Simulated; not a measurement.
# AlGa: a closer look at a trial structure

Aim: for this structure of AlGa, compute bands, density of states and charges, tighten the relaxation and compute its phonons.

Program: an electronic-structure code. Level of theory: DFT PBE, scalar-relativistic, plane waves, PAW. These are calculated values, not measurements.

1 further run of the same task is left out (set aside as unsound or not needed).

## Step 1: The system as given

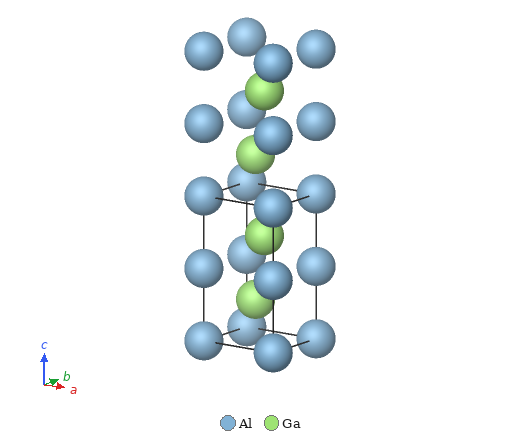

The starting structure, seen slightly off an axis (aluminium light blue, gallium green). 1×1×2 cells are drawn. Atoms on the faces are drawn again on the opposite ones.

Coordinates:

```
Al Ga
1.0
     4.13324    0.00000    0.00000
    -2.06662    3.57949    0.00000
     0.00000    0.00000    5.33327
Al Ga
2 2
Direct
  0.00000 0.00000 0.00000
  0.00000 0.00000 0.50000
  0.33333 0.66667 0.25000
  0.66667 0.33333 0.75000
```

The cell was relaxed beforehand at this level, from a database cell with other species swapped in; it needn't be the stable form of this composition. At a tolerance of 0.05 Å it has space group P6_3/mmc (No. 194); it has 19.73 Å³/atom, an uncorrected energy of +0.09 eV/atom over the elements.

## Step 2: Static run: bands, density of states and charges

Input file input.yaml:

```yaml
crystal:
  lattice:
    - [4.1332379027, 0.0, 0.0]
    - [-2.0666189514, 3.5794890236, 0.0]
    - [0.0, 0.0, 5.3332663596]
  atoms:
    - { symbol: Al, position: [0.0, 0.0, 0.0] }
    - { symbol: Al, position: [0.0, 0.0, 0.5] }
    - { symbol: Ga, position: [0.3333333333, 0.6666666667, 0.25] }
    - { symbol: Ga, position: [0.6666666667, 0.3333333333, 0.75] }
basis:
  ecutwfc: 420
kpoints:
  mp_grid: { grid: [12, 12, 10] }
  band_path:
    path:
      - [[0.0, 0.0, 0.0], [0.5, 0.0, 0.0], [0.33333333, 0.33333333, 0.0], [0.0, 0.0, 0.0], [0.0, 0.0, 0.5], [0.5, 0.0, 0.5], [0.33333333, 0.33333333, 0.5], [0.0, 0.0, 0.5]]
      - [[0.5, 0.0, 0.5], [0.5, 0.0, 0.0]]
      - [[0.33333333, 0.33333333, 0.5], [0.33333333, 0.33333333, 0.0]]
    npoints: 14
hamiltonian:
  xc: pbe
scf:
  occupations: { method: gaussian, width: 0.1 }
  n_extra_bands: 10
output:
  forces: true
  stress: true
  eigenvalues: true
  populations: true
  dos: { projected: true, de: 0.02, nscf_kmesh: { grid: [15, 15, 12] } }
  bader: true
```

Run with:

```bash
$ dft run input.yaml --threads 1 --pin off --max-ram 2048MiB --backend cpu --events-out ev --progress --plain --runs-dir out
```

Log:

```text
Warning: RAYON_NUM_THREADS=1 ignored (pool sized by the plan → 1); use --threads N
scf.n_extra_bands = 10 over 16 filled bands (N_el = 32.0): the run solves 26 bands
Engine: dft, aarch64-unknown-linux-gnu
Pseudopotentials: kind: paw
Pseudopotential: Al, paw, valence charge 3, recommended cutoff 420 eV (normal), Al.paw
Pseudopotential: Ga, paw, valence charge 13, recommended cutoff 420 eV (normal), Ga.paw
Functional definition: PBE
  parameter kappa = 0.804
  parameter beta = 0.06672455060314922
  exchange = pbe_x(kappa = kappa, mu = beta*pi^2/3)
  correlation = pbe_c(beta = beta)
Crystal: 4 atoms, lattice volume = 78.905 Å³
Basis set: ecut = 420 eV, 1529 PW (Γ), exchange–correlation on 60×60×72 points (8 copies of the dense FFT grid, shifted against one another)
Bands: 26, of which v1, the nominal top of the filled ones, is band 16 counted from 1 (15 counted from 0)
Symmetry: 24 space group operations
Space group: P63/mmc (ITA 194), of the structure as read, at distance tolerance 4.3e-5 Å
k-points: 114 of 1440
Non-local potential: Al, projectors of the file, l = 0: 2, l = 1: 2, l = 2: 1
Non-local potential: Ga, projectors of the file, l = 0: 2, l = 1: 2, l = 2: 3, l = 3: 1
PAW form: soft (Blöchl's): semilocal exchange-correlation on the pseudo side does not see the compensation charge
PAW one-centre angular grid: Al, 110 points (default); XC on 64 Gauss nodes
PAW one-centre angular grid: Ga, 590 points (default); XC on 64 Gauss nodes
Initial density: superposition of atomic densities (neutral atoms: chi_scale 0, normalization atom), corrected by the library's trained network
Initial wavefunctions: pseudopotential atomic-orbital guess
Functional: x = pbe(κ = 0.804, μ = 0.2195149727645171), c = pbe(β = 0.06672455060314922)
SCF iter   1: F=—  HF=-8640.683464 eV  |F-HF|=—  |Δ(HF+E_count)|=         —  Δρ=1.31e-3  dr2=1.95e-3  ethr=1.77e-3  ⟨swp⟩=5.5  Hψ=13897  notcnv=0  defer=58
preconditioner: auto → Kerker (q_TF=auto, 2.347 Å⁻¹)  [metal: Δε(μ)=0.016 eV  Ē_g=16.025 eV  σ=0.100 eV  W_gap=0.09  n_scr=20 (ndim 8)  ℏωp=23.6 eV  f_vac=0.000  D(μ)=1.60/eV (n_scr^D=8)]
SCF iter   2: F=—  HF=-8640.682699 eV  |F-HF|=—  |Δ(HF+E_count)|=   7.65e-4  Δρ=1.27e-3  dr2=1.14e-3  ethr=6.08e-6  ⟨swp⟩=2.0  Hψ=5049  notcnv=0  defer=106
SCF iter   3: F=—  HF=-8640.682658 eV  |F-HF|=—  |Δ(HF+E_count)|=   4.09e-5  Δρ=5.75e-4  dr2=4.44e-4  ethr=3.57e-6  ⟨swp⟩=2.0  Hψ=3686  notcnv=0  defer=106
SCF iter   4: F=—  HF=-8640.682740 eV  |F-HF|=—  |Δ(HF+E_count)|=   8.22e-5  Δρ=4.84e-4  dr2=7.98e-5  ethr=1.39e-6  ⟨swp⟩=2.0  Hψ=3233  notcnv=0  defer=106
SCF iter   5: F=—  HF=-8640.682715 eV  |F-HF|=—  |Δ(HF+E_count)|=   2.57e-5  Δρ=1.62e-4  dr2=1.21e-5  ethr=2.49e-7  ⟨swp⟩=2.0  Hψ=3686  notcnv=0  defer=106
SCF iter   6: F=—  HF=-8640.682708 eV  |F-HF|=—  |Δ(HF+E_count)|=   7.03e-6  Δρ=1.47e-5  dr2=1.45e-7  ethr=3.79e-8  ⟨swp⟩=2.0  Hψ=4335  notcnv=0  defer=106
SCF iter   7: F=-8640.682708 eV  HF=-8640.682708 eV  |F-HF|=2.90e-8  |Δ(HF+E_count)|=   9.10e-8  Δρ=7.77e-6  dr2=3.02e-8  ethr=3.13e-10  ⟨swp⟩=8.3  Hψ=14857  notcnv=0
SCF 1 converged in 7 iterations: F = -8640.682708 eV  dr2 = 3.02e-8
NSCF: frozen V_eff on 129 k-points
NSCF: frozen V_eff on 189 k-points
SCF converged after 7 iterations
Free energy (F): -8640.682708 eV
Harris-Foulkes:  -8640.682708 eV  (|F-HF|=2.90e-8)
Internal energy: -8640.674702 eV  (E = F + TS)
E sigma→0 (E₀):  -8640.678705 eV
Entropy (-TS):   -0.008006 eV (-2.002 meV/atom)
Fermi energy:    7.386429 eV
--- Per-component energies (eV) ---
  E_band       = -108.028285
  E_kinetic    = 273.541926
  E_local      = -4262.509687  (includes V_loc(G=0)·N_el)
  E_nonlocal   = 864.747942
  E_hartree    = 2003.527685
  E_xc         = -217.100481
  E_vxc        = -172.790741  (∫ρ·V_xc dr)
  E_paw        = -4905.502871  (= ΣΔE_a)
  E_vpaw       = -818.086548  (= ΣTr[D̂ρ^β])
  E_aug_tail   = -0.000213  (compensation charges beyond the density's cutoff)
  E_ewald      = -2397.379003
  E_smearing   = -0.008006  (= −TS)
  E_closure    = 0.000000  (closes the sum)
  Σ components = -8640.682708   (vs F -8640.682708, Δ=0.00e0)
--- Forces (eV/Å), atoms counted from 1 ---
  atom   1  Al    -0.00000000     0.00000000     0.00000000
  atom   2  Al    -0.00000000    -0.00000000     0.00000000
  atom   3  Ga    -0.00000000    -0.00000000     0.00000000
  atom   4  Ga     0.00000000     0.00000000     0.00000000
  max |Σ_I F_I| component: 1.85e-17 eV/Å
--- Stress (GPa, compression-positive) ---
       -0.002275       0.000000       0.000000
        0.000000      -0.002275       0.000000
        0.000000       0.000000       0.001619
  P = ⅓ Tr σ = -0.0010 GPa (-0.010 kbar)
--- Band table (eV; the first three rows and the last of 114) ---
  k-point 0: bands = ["-7.3336", "-7.3336", "-7.3224", "-7.3085", "-7.3085", "-7.2950", "-7.2950", "-7.2903", "-7.2852", "-7.2852", "-2.9697", "1.5449", "2.7914", "7.6916", "7.6916", "8.5721", "8.5721", "8.6571", "10.1201", "12.6751", "12.6751", "13.2230", "13.7187", "13.7187", "14.3389", "14.3389"]
  k-point 1: bands = ["-7.3346", "-7.3346", "-7.3215", "-7.3061", "-7.3061", "-7.2996", "-7.2996", "-7.2910", "-7.2822", "-7.2822", "-2.9181", "1.0360", "3.3881", "7.7281", "7.7281", "8.5917", "8.5917", "8.6953", "10.1038", "12.2509", "12.2509", "12.8337", "13.7722", "13.7722", "14.2732", "14.2732"]
  k-point 2: bands = ["-7.3360", "-7.3360", "-7.3189", "-7.3076", "-7.3076", "-7.3003", "-7.3003", "-7.2929", "-7.2786", "-7.2786", "-2.7635", "0.2583", "4.4280", "7.8353", "7.8353", "8.6362", "8.6362", "8.8076", "10.0444", "11.6764", "11.6764", "11.9040", "12.9735", "12.9735", "14.0467", "15.2519"]
  k-point 113: bands = ["-7.3289", "-7.3289", "-7.3244", "-7.3244", "-7.2992", "-7.2992", "-7.2862", "-7.2862", "-7.2793", "-7.2793", "1.3661", "1.3661", "1.7600", "1.7600", "3.8559", "3.8559", "11.3075", "11.3075", "11.7832", "11.7832", "13.1892", "13.1892", "14.5497", "14.5497", "15.2854", "15.2854"]
--- Löwdin populations: 4 sites ---
  site symbol       q [e]
     0     Al      2.7890
     1     Al      2.7890
     2     Ga     13.1602
     3     Ga     13.1602
  spilling = 0.003173 (of n_electrons = 32.000000)
--- Bader charges: 4 sites ---
  site symbol  charge [e]  shift [e]
     0     Al      0.6247     0.0128
     1     Al      0.6247     0.0128
     2     Ga     -0.6247     0.0128
     3     Ga     -0.6247     0.0128
  estimated error of the sums over rays = 4.2e-4 e
```

Wall time 48 s (1 thread of Arm Neoverse V2, shared host); peak memory 0.56 GiB.

By site:

```csv
atom,Löwdin electrons,Bader charge (e),Bader volume (Å³)
Al1,2.79,+0.62,15.1
Al2,2.79,+0.62,15.1
Ga3,13.16,-0.62,24.4
Ga4,13.16,-0.62,24.4
```

From bands.tsv, the levels nearest the Fermi level at the path's corners, in eV from the Fermi level:

```tsv
point	band 13	band 14	band 15	band 16	band 17	band 18	band 19	band 20
Γ	-4.59	0.30	0.30	1.19	1.19	1.27	2.73	5.29
M	-3.50	-3.07	-1.95	-1.61	-1.59	1.45	2.45	3.88
K	-6.48	-2.66	-0.72	-0.72	-0.68	-0.61	-0.61	5.75
Γ	-4.59	0.30	0.30	1.19	1.19	1.27	2.73	5.29
A	0.74	0.74	1.05	1.05	1.05	1.05	2.09	2.09
L	-5.57	-5.57	-0.66	-0.66	0.36	0.36	4.01	4.01
H	-5.63	-5.63	-3.53	-3.53	3.92	3.92	4.40	4.40
A	0.74	0.74	1.05	1.05	1.05	1.05	2.09	2.09
L	-5.57	-5.57	-0.66	-0.66	0.36	0.36	4.01	4.01
M	-3.50	-3.07	-1.95	-1.61	-1.59	1.45	2.45	3.88
H	-5.63	-5.63	-3.53	-3.53	3.92	3.92	4.40	4.40
K	-6.48	-2.66	-0.72	-0.72	-0.68	-0.61	-0.61	5.75
```

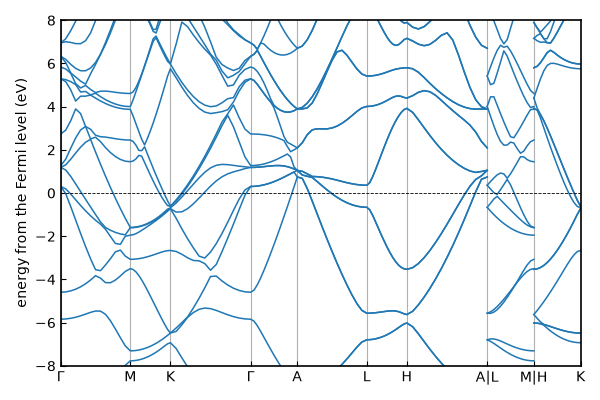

Bands along the path. Deeper bands lie below the window drawn.

States per cell in windows of 1 eV, from dos.tsv and pdos.tsv (zero at the Fermi level):

```
from  to  total  Al 3s  Al 3p  Ga 4s  Ga 4p
  -8  -7   1.02   0.21   0.28   0.29   0.23
  -7  -6   1.30   0.14   0.46   0.53   0.16
  -6  -5   0.96   0.12   0.32   0.31   0.20
  -5  -4   1.17   0.20   0.37   0.25   0.34
  -4  -3   1.28   0.19   0.41   0.20   0.46
  -3  -2   1.46   0.14   0.52   0.17   0.62
  -2  -1   1.76   0.12   0.66   0.16   0.79
  -1   0   1.67   0.15   0.56   0.18   0.74
   0   1   1.65   0.19   0.49   0.17   0.75
   1   2   1.68   0.21   0.41   0.13   0.84
   2   3   1.70   0.32   0.36   0.14   0.72
   3   4   2.05   0.38   0.50   0.17   0.74
   4   5   2.04   0.23   0.70   0.16   0.59
   5   6   2.47   0.20   0.83   0.18   0.77
```

A further 21 or so states lie below the table's range.

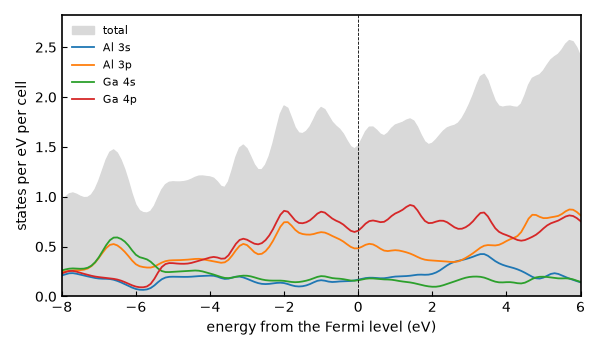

Total and projected density of states, smoothed over about 0.40 eV.

## Step 3: Relaxing to 0.001 eV/Å, on the response runs' mesh and smearing

Input file input.yaml:

```yaml
crystal:
  lattice:
    - [4.1332379027, 0.0, 0.0]
    - [-2.0666189514, 3.5794890236, 0.0]
    - [0.0, 0.0, 5.3332663596]
  atoms:
    - { symbol: Al, position: [0.0, 0.0, 0.0] }
    - { symbol: Al, position: [0.0, 0.0, 0.5] }
    - { symbol: Ga, position: [0.3333333333, 0.6666666667, 0.25] }
    - { symbol: Ga, position: [0.6666666667, 0.3333333333, 0.75] }
basis:
  ecutwfc: 420
kpoints:
  mp_grid: { grid: [12, 12, 10] }
hamiltonian:
  xc: pbe
scf:
  occupations: { method: fermi_dirac, width: 0.15 }
output:
  forces: true
  stress: true
  eigenvalues: true
relax:
  adjacent_minimum: "off"
  f_tol: 0.001
  max_steps: 60
  cell: { stress_tol: 0.01 }
```

Run with:

```bash
$ dft run input.yaml --threads 1 --pin off --max-ram 2048MiB --backend cpu --events-out ev --progress --plain --runs-dir out
```

Log (excerpt; [...] marks lines left out):

```text
Warning: RAYON_NUM_THREADS=1 ignored (pool sized by the plan → 1); use --threads N
band count auto-derived: 21 (N_el = 32.0; filled up to band 16; 20 by the electrons, moments and atoms)
[...]
[... 4 set-up lines as earlier in the session ...]
[...]
Crystal: 4 atoms, lattice volume = 78.905 Å³
Basis set: ecut = 420 eV, 1529 PW (Γ), exchange–correlation on 60×60×72 points (8 copies of the dense FFT grid, shifted against one another)
Bands: 21, of which v1, the nominal top of the filled ones, is band 16 counted from 1 (15 counted from 0)
[... 2 set-up lines as earlier in the session ...]
k-points: 114 of 1440
[...]
  P = ⅓ Tr σ = 0.0008 GPa (0.008 kbar)
--- Band table (eV; the first three rows and the last of 114) ---
  k-point 0: bands = ["-7.3463", "-7.3463", "-7.3347", "-7.3221", "-7.3221", "-7.3089", "-7.3089", "-7.3036", "-7.2987", "-7.2987", "-2.9742", "1.5000", "2.7379", "7.7187", "7.7187", "8.5929", "8.5929", "8.7088", "10.1591", "12.6509", "12.6509"]
[...]
--- Relaxed structure (3 steps of the walk, 3 accepted, 1 SCFs on fresh bases) ---
  F+E_penalty+E_count = -8640.73787315 eV   max|allowed force component| = 1.388e-16 eV/Å   (the final SCF, on the basis selected at the relaxed cell)
  cell:  # Å, volume = 79.0015 Å³
    - [4.1260578507042105, 2.881729112311288e-11, 0.0]
    - [-2.0630289253770617, 3.5732709161796583, 0.0]
    - [0.0, 0.0, 5.358388501442518]
  atoms:
    - { symbol: Al, position: [1.4320635296035023e-36, 3.5869736931543957e-35, 0.0] }
    - { symbol: Al, position: [-1.7704213316894732e-35, -1.7934868465634975e-35, 0.5] }
    - { symbol: Ga, position: [0.3333333333333333, 0.6666666666666667, 0.25] }
    - { symbol: Ga, position: [0.6666666666666667, 0.3333333333333333, 0.75] }
```

Run time: 38 s. Hardware: 1 thread of Arm Neoverse V2, shared host; peak memory 0.52 GiB.

The steps of the relaxation:

```
step  E - E(step 1) (eV/cell)  largest force component (eV/Å)  pressure (GPa)  volume (Å³)
   1                   0.0000                          0.0000            0.10        78.91
   2                  -0.0004                          0.0000            0.00        79.01
   3                  -0.0005                          0.0000            0.00        79.00
   4                  -0.0005                          0.0000            0.00        79.00
```

Step 1 is the start. Step 4 repeats the geometry before it on a plane-wave basis chosen anew for that cell, so its energy need not be comparable with the rows above.

|  | before | after | change |
| --- | --- | --- | --- |
| a (Å) | 4.133 | 4.126 | -0.2 % |
| b (Å) | 4.133 | 4.126 | -0.2 % |
| c (Å) | 5.333 | 5.358 | +0.5 % |
| volume (Å³/atom) | 19.73 | 19.75 | +0.1 % |
| shortest distance (Å) | 2.667 | 2.679 | +0.5 % |
| space group (0.01 Å) | P6_3/mmc | P6_3/mmc | same |

The run keeps the 24 symmetry operations of the start, so it could not have lowered the symmetry.

## Step 4: Variant: ecutwfc 18.4 Ry, ecutrho_ratio 12, xc_grid 1

Input file input.yaml:

```yaml
crystal:
  lattice:
    - [4.1260578507, 0.0, 0.0]
    - [-2.0630289254, 3.5732709162, 0.0]
    - [0.0, 0.0, 5.3583885014]
  atoms:
    - { symbol: Al, position: [0.0, 0.0, 0.0] }
    - { symbol: Al, position: [0.0, 0.0, 0.5] }
    - { symbol: Ga, position: [0.3333333333, 0.6666666667, 0.25] }
    - { symbol: Ga, position: [0.6666666667, 0.3333333333, 0.75] }
basis:
  ecutwfc: "18.4 Ry"
  ecutrho_ratio: 12
  xc_grid: 1
kpoints:
  mp_grid: { grid: [12, 12, 10] }
hamiltonian:
  xc: pbe
scf:
  occupations: { method: fermi_dirac, width: 0.15 }
output:
  forces: true
  eigenvalues: true
  stress: true
```

Run with:

```bash
$ dft run input.yaml --threads 1 --pin off --max-ram 2048MiB --backend cpu --events-out ev --progress --plain --runs-dir out
```

Log (excerpt; [...] marks lines left out):

```text
Warning: basis.ecutwfc = 250.34475346308957 eV is below the records' recommended 420 eV, and the density's cutoff is lower with it unless basis.ecutrho_ratio is high enough to keep the records' density cutoff: compare with a run at a higher cutoff
Warning: RAYON_NUM_THREADS=1 ignored (pool sized by the plan → 1); use --threads N
band count auto-derived: 21 (N_el = 32.0; filled up to band 16; 20 by the electrons, moments and atoms)
[...]
[... 4 set-up lines as earlier in the session ...]
[...]
Crystal: 4 atoms, lattice volume = 79.002 Å³
Basis set: ecut = 250.34475346308957 eV, 721 PW (Γ)
Bands: 21, of which v1, the nominal top of the filled ones, is band 16 counted from 1 (15 counted from 0)
[... 2 set-up lines as earlier in the session ...]
k-points: 114 of 1440
[...]
SCF iter   8: F=-8638.053526 eV  HF=-8638.053526 eV  |F-HF|=6.91e-11  |Δ(HF+E_count)|=   6.24e-8  Δρ=1.41e-6  dr2=1.85e-9  ethr=3.13e-10  ⟨swp⟩=4.1  Hψ=7283  notcnv=0
[...]
SCF converged after 8 iterations
Free energy (F): -8638.053526 eV
[...]
E sigma→0 (E₀):  -8637.993674 eV
Entropy (-TS):   -0.119704 eV (-29.926 meV/atom)
Fermi energy:    7.365772 eV
[...]
--- Forces (eV/Å), atoms counted from 1 ---
  atom   1  Al    -0.00000000     0.00000000     0.00000000
  atom   2  Al    -0.00000000     0.00000000     0.00000000
  atom   3  Ga    -0.00000000     0.00000000     0.00000000
  atom   4  Ga     0.00000000    -0.00000000     0.00000000
[...]
--- Stress (GPa, compression-positive) ---
        0.596827      -0.000000       0.000000
       -0.000000       0.596827      -0.000000
        0.000000      -0.000000       1.153931
  P = ⅓ Tr σ = 0.7825 GPa (7.825 kbar)
--- Band table (eV; the first three rows and the last of 114) ---
  k-point 0: bands = ["-8.3564", "-8.3564", "-8.3313", "-8.3313", "-8.3140", "-8.3025", "-8.3025", "-8.2986", "-8.2986", "-8.2907", "-3.0026", "1.4883", "2.7166", "7.7583", "7.7583", "8.5886", "8.5886", "8.6598", "10.1600", "12.7277", "12.7277"]
[...]
```

Run time: 5.1 s. Hardware: 1 thread of Arm Neoverse V2, shared host; peak memory 0.45 GiB.

```csv
run,ending,energy change,pressure (GPa),gap (eV),force (eV/Å),cycles,time
step 3,converged,0,0.0,0.00,0.00,24,38 s
variant,converged,+671.1 meV/atom,0.8,0.00,0.00,8,5.1 s
```

Changing the cutoff and numerical grids moves the energy by +671.1 meV/atom, and the pressure goes from 0.0 to 0.8 GPa. The log warns that the cutoff is under what these potentials recommend, so the shift holds truncation error. These settings are too coarse to quote as the system's properties.

(Continued in part 2 of 2.)
